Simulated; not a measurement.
**CH4ClFGeO: a short trajectory**

What does CH4ClFGeO do in its first 25 fs with a Langevin thermostat, with the temperature set to 1000 K?

Program: an electronic-structure code, Gaussian basis. Level of theory: r2SCAN/6-31G*. These are calculated values, not measurements.

## Step 1: The geometry

The structure was relaxed beforehand with PBE0-D4/def2-TZVP.

SMILES `C[O][GeH]([F])[Cl]`, 9 atoms, charge 0, spin multiplicity 1.

Atoms are counted from 1 here; the program's logs count them from 0.

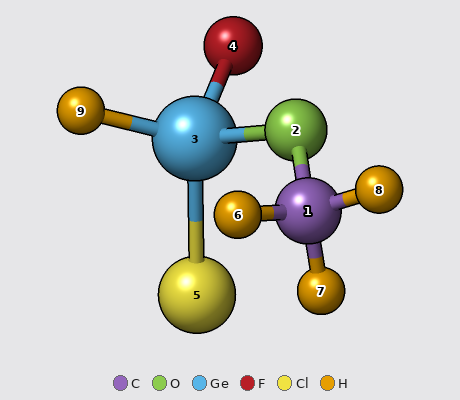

The structure; carbon purple, oxygen green, germanium blue, fluorine red, chlorine yellow, hydrogen amber; atoms are numbered from 1 in the order of the file.

As a file:

```xyz
9
CH4ClFGeO
C     0.1959    1.0865    0.9088
O    -0.3312   -0.2195    0.7703
Ge   -0.1338   -1.1258   -0.7080
F    -1.2702   -2.4041   -0.5653
Cl   -0.7052    0.0712   -2.3782
H     1.2911    1.0927    0.8623
H    -0.1944    1.7646    0.1434
H    -0.1088    1.4545    1.8893
H     1.2565   -1.7201   -0.9226
```

## Step 2: Dynamics

Contents of in.yaml:

```yaml
crystal:
  periodic: [false, false, false]
  atoms:
    - {symbol: C, position_ang: [0.195947, 1.086507, 0.908809]}
    - {symbol: O, position_ang: [-0.331221, -0.219485, 0.770310]}
    - {symbol: Ge, position_ang: [-0.133761, -1.125836, -0.708046]}
    - {symbol: F, position_ang: [-1.270196, -2.404053, -0.565318]}
    - {symbol: Cl, position_ang: [-0.705156, 0.071165, -2.378199]}
    - {symbol: H, position_ang: [1.291067, 1.092688, 0.862348]}
    - {symbol: H, position_ang: [-0.194387, 1.764593, 0.143372]}
    - {symbol: H, position_ang: [-0.108828, 1.454493, 1.889325]}
    - {symbol: H, position_ang: [1.256534, -1.720071, -0.922601]}
basis:
  gaussian: {orbitals: "6-31G*"}
hamiltonian: {xc: {name: r2SCAN}}
md: {timestep: 0.5 fs, n_steps: 50, ensemble: nvt_langevin, temperature: 1000, initial_velocities: maxwell_boltzmann, friction: 0.01, seed: 36}
```

Run with:

```console
$ dft run in.yaml --threads 4 --pin off --events-out ev --progress --plain --max-ram 10444MiB
```

The log of the run:

```text
Functional definition: r2SCAN
  name "r2SCAN"
  cite "Furness, Kaplan, Ning, Perdew & Sun, J. Phys. Chem. Lett. 11, 8208 (2020) doi:10.1021/acs.jpclett.0c02405"
  cite "Furness, Kaplan, Ning, Perdew & Sun, J. Phys. Chem. Lett. 11, 9248 (2020) doi:10.1021/acs.jpclett.0c03077"
  parent r2scan
  parameter k0 = 0.174
  parameter k1 = 0.065
  parameter a1 = 4.9479
  exchange = r2scan_x(k0 = k0, k1 = k1, a1 = a1)
  correlation = r2scan_c
1196 factors; their error is unknown
mean field evaluation 1: about -74891.2317 eV, gradient 5.8e1 eV
mean field evaluation 2: about -74867.9963 eV, gradient 1.3e2 eV
mean field evaluation 4: about -74897.0241 eV, gradient 8.0e0 eV
mean field evaluation 8: about -74897.1390 eV, gradient 2.0e-1 eV
mean field evaluation 16: about -74897.0893 eV, gradient 2.0e-4 eV
mean field -74897.08927966 eV, -2752.4172639569 hartree, gradient 9.1e-6 eV, S^2 0.000000; 0 other end points of the search recorded, 0 dependent functions left out
the calculation of the forces begins
reference -74897.08929130 eV, -2752.4172643849 hartree; 38, 38 occupied and 69, 69 virtual orbitals, 1196 factors
md step     0: t =     0.00 fs  T =   888.9 K  F+E_penalty+E_count = -74897.08927966 eV  E_kin = 1.034080 eV  (30 SCF iters)
these checks for a lower state are left out or cut short: starts, cluster_reference, orbital_swaps, neighbouring_geometries, increment
1196 factors; their error is unknown
mean field -74897.05956266 eV, -2752.4161718772 hartree, gradient 1.6e-5 eV, S^2 0.000000; 0 other end points of the search recorded, 0 dependent functions left out
the calculation of the forces begins
reference -74897.05957429 eV, -2752.4161723049 hartree; 38, 38 occupied and 69, 69 virtual orbitals, 1196 factors
md step     1: t =     0.50 fs  T =   888.3 K  F+E_penalty+E_count = -74897.05956266 eV  E_kin = 1.033344 eV  (30 SCF iters)
these checks for a lower state are left out or cut short: starts, cluster_reference, orbital_swaps, neighbouring_geometries, increment
1196 factors; their error is unknown
mean field evaluation 32: about -74896.9964 eV, gradient 1.7e-5 eV
mean field -74896.99642576 eV, -2752.4138516393 hartree, gradient 1.7e-5 eV, S^2 0.000000; 0 other end points of the search recorded, 0 dependent functions left out
the calculation of the forces begins
reference -74896.99643739 eV, -2752.4138520667 hartree; 38, 38 occupied and 69, 69 virtual orbitals, 1196 factors
md step     2: t =     1.00 fs  T =   800.2 K  F+E_penalty+E_count = -74896.99642576 eV  E_kin = 0.930911 eV  (32 SCF iters)
[... from here on, the SCF cycles and remarks between the steps are left out ...]
md step     3: t =     1.50 fs  T =   719.4 K  F+E_penalty+E_count = -74896.91734412 eV  E_kin = 0.836888 eV  (32 SCF iters)
md step     4: t =     2.00 fs  T =   638.9 K  F+E_penalty+E_count = -74896.84137179 eV  E_kin = 0.743285 eV  (32 SCF iters)
md step     5: t =     2.50 fs  T =   602.2 K  F+E_penalty+E_count = -74896.78149148 eV  E_kin = 0.700572 eV  (31 SCF iters)
md step     6: t =     3.00 fs  T =   552.6 K  F+E_penalty+E_count = -74896.73845901 eV  E_kin = 0.642880 eV  (32 SCF iters)
md step     7: t =     3.50 fs  T =   528.6 K  F+E_penalty+E_count = -74896.71554700 eV  E_kin = 0.614996 eV  (32 SCF iters)
md step     8: t =     4.00 fs  T =   547.3 K  F+E_penalty+E_count = -74896.70659043 eV  E_kin = 0.636644 eV  (31 SCF iters)
md step     9: t =     4.50 fs  T =   549.9 K  F+E_penalty+E_count = -74896.69890251 eV  E_kin = 0.639692 eV  (31 SCF iters)
md step    10: t =     5.00 fs  T =   565.3 K  F+E_penalty+E_count = -74896.69028321 eV  E_kin = 0.657599 eV  (31 SCF iters)
md step    11: t =     5.50 fs  T =   525.2 K  F+E_penalty+E_count = -74896.67755524 eV  E_kin = 0.611025 eV  (32 SCF iters)
md step    12: t =     6.00 fs  T =   527.4 K  F+E_penalty+E_count = -74896.65978703 eV  E_kin = 0.613497 eV  (32 SCF iters)
md step    13: t =     6.50 fs  T =   503.5 K  F+E_penalty+E_count = -74896.64166851 eV  E_kin = 0.585754 eV  (31 SCF iters)
md step    14: t =     7.00 fs  T =   453.3 K  F+E_penalty+E_count = -74896.62571895 eV  E_kin = 0.527366 eV  (31 SCF iters)
md step    15: t =     7.50 fs  T =   417.4 K  F+E_penalty+E_count = -74896.62016288 eV  E_kin = 0.485584 eV  (31 SCF iters)
md step    16: t =     8.00 fs  T =   475.6 K  F+E_penalty+E_count = -74896.63303904 eV  E_kin = 0.553257 eV  (31 SCF iters)
md step    17: t =     8.50 fs  T =   501.1 K  F+E_penalty+E_count = -74896.66202901 eV  E_kin = 0.582994 eV  (32 SCF iters)
md step    18: t =     9.00 fs  T =   560.9 K  F+E_penalty+E_count = -74896.70016009 eV  E_kin = 0.652542 eV  (32 SCF iters)
md step    19: t =     9.50 fs  T =   589.0 K  F+E_penalty+E_count = -74896.74097208 eV  E_kin = 0.685169 eV  (30 SCF iters)
md step    20: t =    10.00 fs  T =   626.8 K  F+E_penalty+E_count = -74896.77959628 eV  E_kin = 0.729205 eV  (31 SCF iters)
md step    21: t =    10.50 fs  T =   652.0 K  F+E_penalty+E_count = -74896.80714683 eV  E_kin = 0.758501 eV  (31 SCF iters)
md step    22: t =    11.00 fs  T =   699.6 K  F+E_penalty+E_count = -74896.81524176 eV  E_kin = 0.813839 eV  (31 SCF iters)
md step    23: t =    11.50 fs  T =   707.4 K  F+E_penalty+E_count = -74896.79878820 eV  E_kin = 0.822978 eV  (32 SCF iters)
md step    24: t =    12.00 fs  T =   674.2 K  F+E_penalty+E_count = -74896.76205100 eV  E_kin = 0.784277 eV  (31 SCF iters)
md step    25: t =    12.50 fs  T =   617.4 K  F+E_penalty+E_count = -74896.71758123 eV  E_kin = 0.718205 eV  (31 SCF iters)
md step    26: t =    13.00 fs  T =   572.3 K  F+E_penalty+E_count = -74896.66998685 eV  E_kin = 0.665820 eV  (32 SCF iters)
md step    27: t =    13.50 fs  T =   529.5 K  F+E_penalty+E_count = -74896.62606032 eV  E_kin = 0.615953 eV  (32 SCF iters)
md step    28: t =    14.00 fs  T =   465.2 K  F+E_penalty+E_count = -74896.59231898 eV  E_kin = 0.541130 eV  (31 SCF iters)
md step    29: t =    14.50 fs  T =   421.0 K  F+E_penalty+E_count = -74896.56596640 eV  E_kin = 0.489712 eV  (31 SCF iters)
md step    30: t =    15.00 fs  T =   394.7 K  F+E_penalty+E_count = -74896.54426795 eV  E_kin = 0.459193 eV  (32 SCF iters)
md step    31: t =    15.50 fs  T =   417.2 K  F+E_penalty+E_count = -74896.52515512 eV  E_kin = 0.485393 eV  (32 SCF iters)
md step    32: t =    16.00 fs  T =   406.9 K  F+E_penalty+E_count = -74896.51043362 eV  E_kin = 0.473367 eV  (31 SCF iters)
md step    33: t =    16.50 fs  T =   386.8 K  F+E_penalty+E_count = -74896.50235464 eV  E_kin = 0.449926 eV  (31 SCF iters)
md step    34: t =    17.00 fs  T =   447.5 K  F+E_penalty+E_count = -74896.50420984 eV  E_kin = 0.520575 eV  (32 SCF iters)
md step    35: t =    17.50 fs  T =   438.3 K  F+E_penalty+E_count = -74896.51458107 eV  E_kin = 0.509855 eV  (31 SCF iters)
md step    36: t =    18.00 fs  T =   460.0 K  F+E_penalty+E_count = -74896.53439964 eV  E_kin = 0.535098 eV  (31 SCF iters)
md step    37: t =    18.50 fs  T =   461.3 K  F+E_penalty+E_count = -74896.56624085 eV  E_kin = 0.536619 eV  (32 SCF iters)
md step    38: t =    19.00 fs  T =   482.5 K  F+E_penalty+E_count = -74896.60796536 eV  E_kin = 0.561309 eV  (32 SCF iters)
md step    39: t =    19.50 fs  T =   499.1 K  F+E_penalty+E_count = -74896.66050084 eV  E_kin = 0.580580 eV  (30 SCF iters)
md step    40: t =    20.00 fs  T =   580.4 K  F+E_penalty+E_count = -74896.71855516 eV  E_kin = 0.675204 eV  (32 SCF iters)
md step    41: t =    20.50 fs  T =   626.6 K  F+E_penalty+E_count = -74896.77306128 eV  E_kin = 0.729002 eV  (32 SCF iters)
md step    42: t =    21.00 fs  T =   638.6 K  F+E_penalty+E_count = -74896.82182973 eV  E_kin = 0.742890 eV  (32 SCF iters)
md step    43: t =    21.50 fs  T =   669.3 K  F+E_penalty+E_count = -74896.85572011 eV  E_kin = 0.778650 eV  (32 SCF iters)
md step    44: t =    22.00 fs  T =   723.3 K  F+E_penalty+E_count = -74896.86598603 eV  E_kin = 0.841430 eV  (32 SCF iters)
md step    45: t =    22.50 fs  T =   697.7 K  F+E_penalty+E_count = -74896.85041596 eV  E_kin = 0.811655 eV  (31 SCF iters)
md step    46: t =    23.00 fs  T =   694.5 K  F+E_penalty+E_count = -74896.81365778 eV  E_kin = 0.807970 eV  (30 SCF iters)
md step    47: t =    23.50 fs  T =   629.2 K  F+E_penalty+E_count = -74896.76671475 eV  E_kin = 0.731926 eV  (30 SCF iters)
md step    48: t =    24.00 fs  T =   582.0 K  F+E_penalty+E_count = -74896.72254955 eV  E_kin = 0.677053 eV  (31 SCF iters)
md step    49: t =    24.50 fs  T =   549.5 K  F+E_penalty+E_count = -74896.68890166 eV  E_kin = 0.639223 eV  (31 SCF iters)
these checks for a lower state are left out or cut short: starts, cluster_reference, orbital_swaps, neighbouring_geometries, increment
1196 factors; their error is unknown
mean field -74896.66332407 eV, -2752.4016103778 hartree, gradient 1.8e-5 eV, S^2 0.000000; 0 other end points of the search recorded, 0 dependent functions left out
the calculation of the forces begins
reference -74896.66333563 eV, -2752.4016108025 hartree; 38, 38 occupied and 69, 69 virtual orbitals, 1196 factors
1196 factors; their error is unknown
mean field evaluation 416: about -74896.0368 eV, gradient 1.8e1 eV
mean field -74896.66332407 eV, -2752.4016103778 hartree, gradient 1.7e-5 eV, S^2 0.000000; 1 other end points of the search recorded, 0 dependent functions left out
the calculation of the forces begins
reference -74896.66333563 eV, -2752.4016108025 hartree; 38, 38 occupied and 69, 69 virtual orbitals, 1196 factors
md step    50: t =    25.00 fs  T =   578.2 K  F+E_penalty+E_count = -74896.66332407 eV  E_kin = 0.672616 eV  (31 SCF iters)
Total energy: -74896.66333563 eV, -2752.4016108025 hartree
Atom 0 at    -0.024022     0.973733     1.068516 Å, force    -0.513954     1.441726    -0.063046 eV/Å
Atom 1 at    -0.414891    -0.340697     0.786794 Å, force    -0.164868     0.109750     0.479481 eV/Å
Atom 2 at    -0.169470    -1.112871    -0.773007 Å, force     1.092846    -1.572086     1.470800 eV/Å
Atom 3 at    -1.202980    -2.509518    -0.533746 Å, force     0.471263     0.790869    -0.542637 eV/Å
Atom 4 at    -0.666590     0.183810    -2.325917 Å, force    -0.485036     0.544211    -0.904046 eV/Å
Atom 5 at     0.970873     1.149752     1.368494 Å, force     2.188653    -0.848667     0.132584 eV/Å
Atom 6 at    -0.143447     1.689754     0.258578 Å, force    -0.533659    -0.012146    -0.594491 eV/Å
Atom 7 at    -0.501638     1.428120     1.936538 Å, force    -1.146617    -0.562177     0.117038 eV/Å
Atom 8 at     1.345847    -1.577185    -0.930630 Å, force    -0.908627     0.108520    -0.095683 eV/Å
Dipole moment:     0.414073     0.328451    -0.016482 e Å
```

It took 2.3 min on 4 threads of Arm Neoverse V1, shared host.

## Step 3: Frames and traces

Every 4 steps, with energies from the start:

```csv
time (fs),T (K),potential (meV),C1–H6 (Å)
0.0,889,0.0,1.096
2.0,639,247.9,1.043
4.0,547,382.7,1.068
6.0,527,429.5,1.130
8.0,476,456.2,1.161
10.0,627,309.7,1.117
12.0,674,327.2,1.043
14.0,465,497.0,1.043
16.0,407,578.8,1.105
18.0,460,554.9,1.157
20.0,580,370.7,1.159
22.0,723,223.3,1.099
24.0,582,366.7,1.045
```

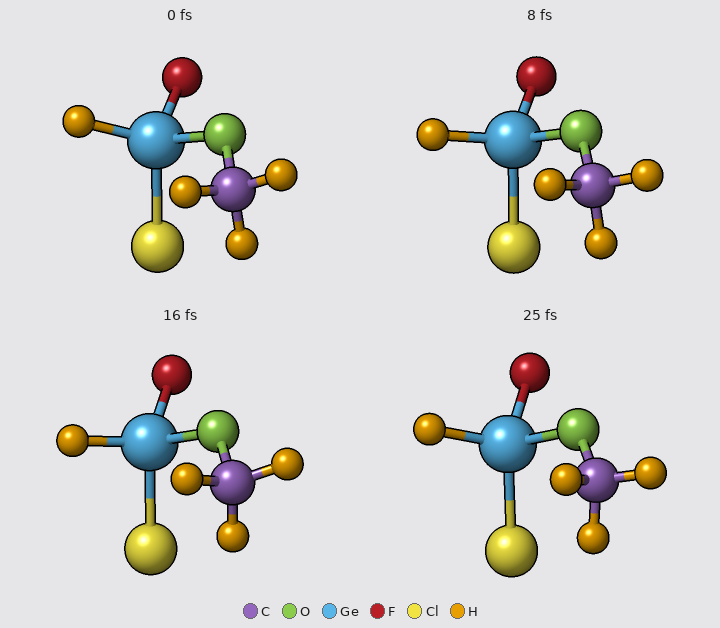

Four frames; sticks are those of the first frame.

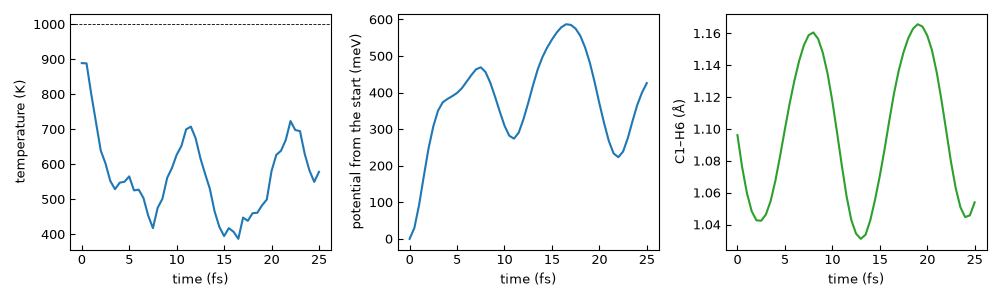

Temperature (the set value dashed), potential energy and the bond that swings most.

Positions (Å) and forces (eV/Å) at 25.0 fs:

```xyz
9

C    -0.024    0.974    1.069   -0.514    1.442   -0.063
O    -0.415   -0.341    0.787   -0.165    0.110    0.479
Ge   -0.169   -1.113   -0.773    1.093   -1.572    1.471
F    -1.203   -2.510   -0.534    0.471    0.791   -0.543
Cl   -0.667    0.184   -2.326   -0.485    0.544   -0.904
H     0.971    1.150    1.368    2.189   -0.849    0.133
H    -0.143    1.690    0.259   -0.534   -0.012   -0.594
H    -0.502    1.428    1.937   -1.147   -0.562    0.117
H     1.346   -1.577   -0.931   -0.909    0.109   -0.096
```

## Step 4: Summary of results

| quantity | value |
| --- | --- |
| length | 50 steps of 0.5 fs |
| temperature, first and last frame | 889, 578 K |
| temperature, second half | mean 537 K, from 387 to 723 K |
| swing of the potential | 587 meV |
| range of C1–H6 | 1.031 to 1.166 Å |

**Reading.** The temperature starts at 889 K and ranges from 387 to 889 K; in so small a system it swings widely. The first value differs from the one set because the log counts other degrees of freedom than the draw of velocities did. C1–H6 swings most, by 0.13 Å; no bond breaks. A run of 25 fs gives no averages.
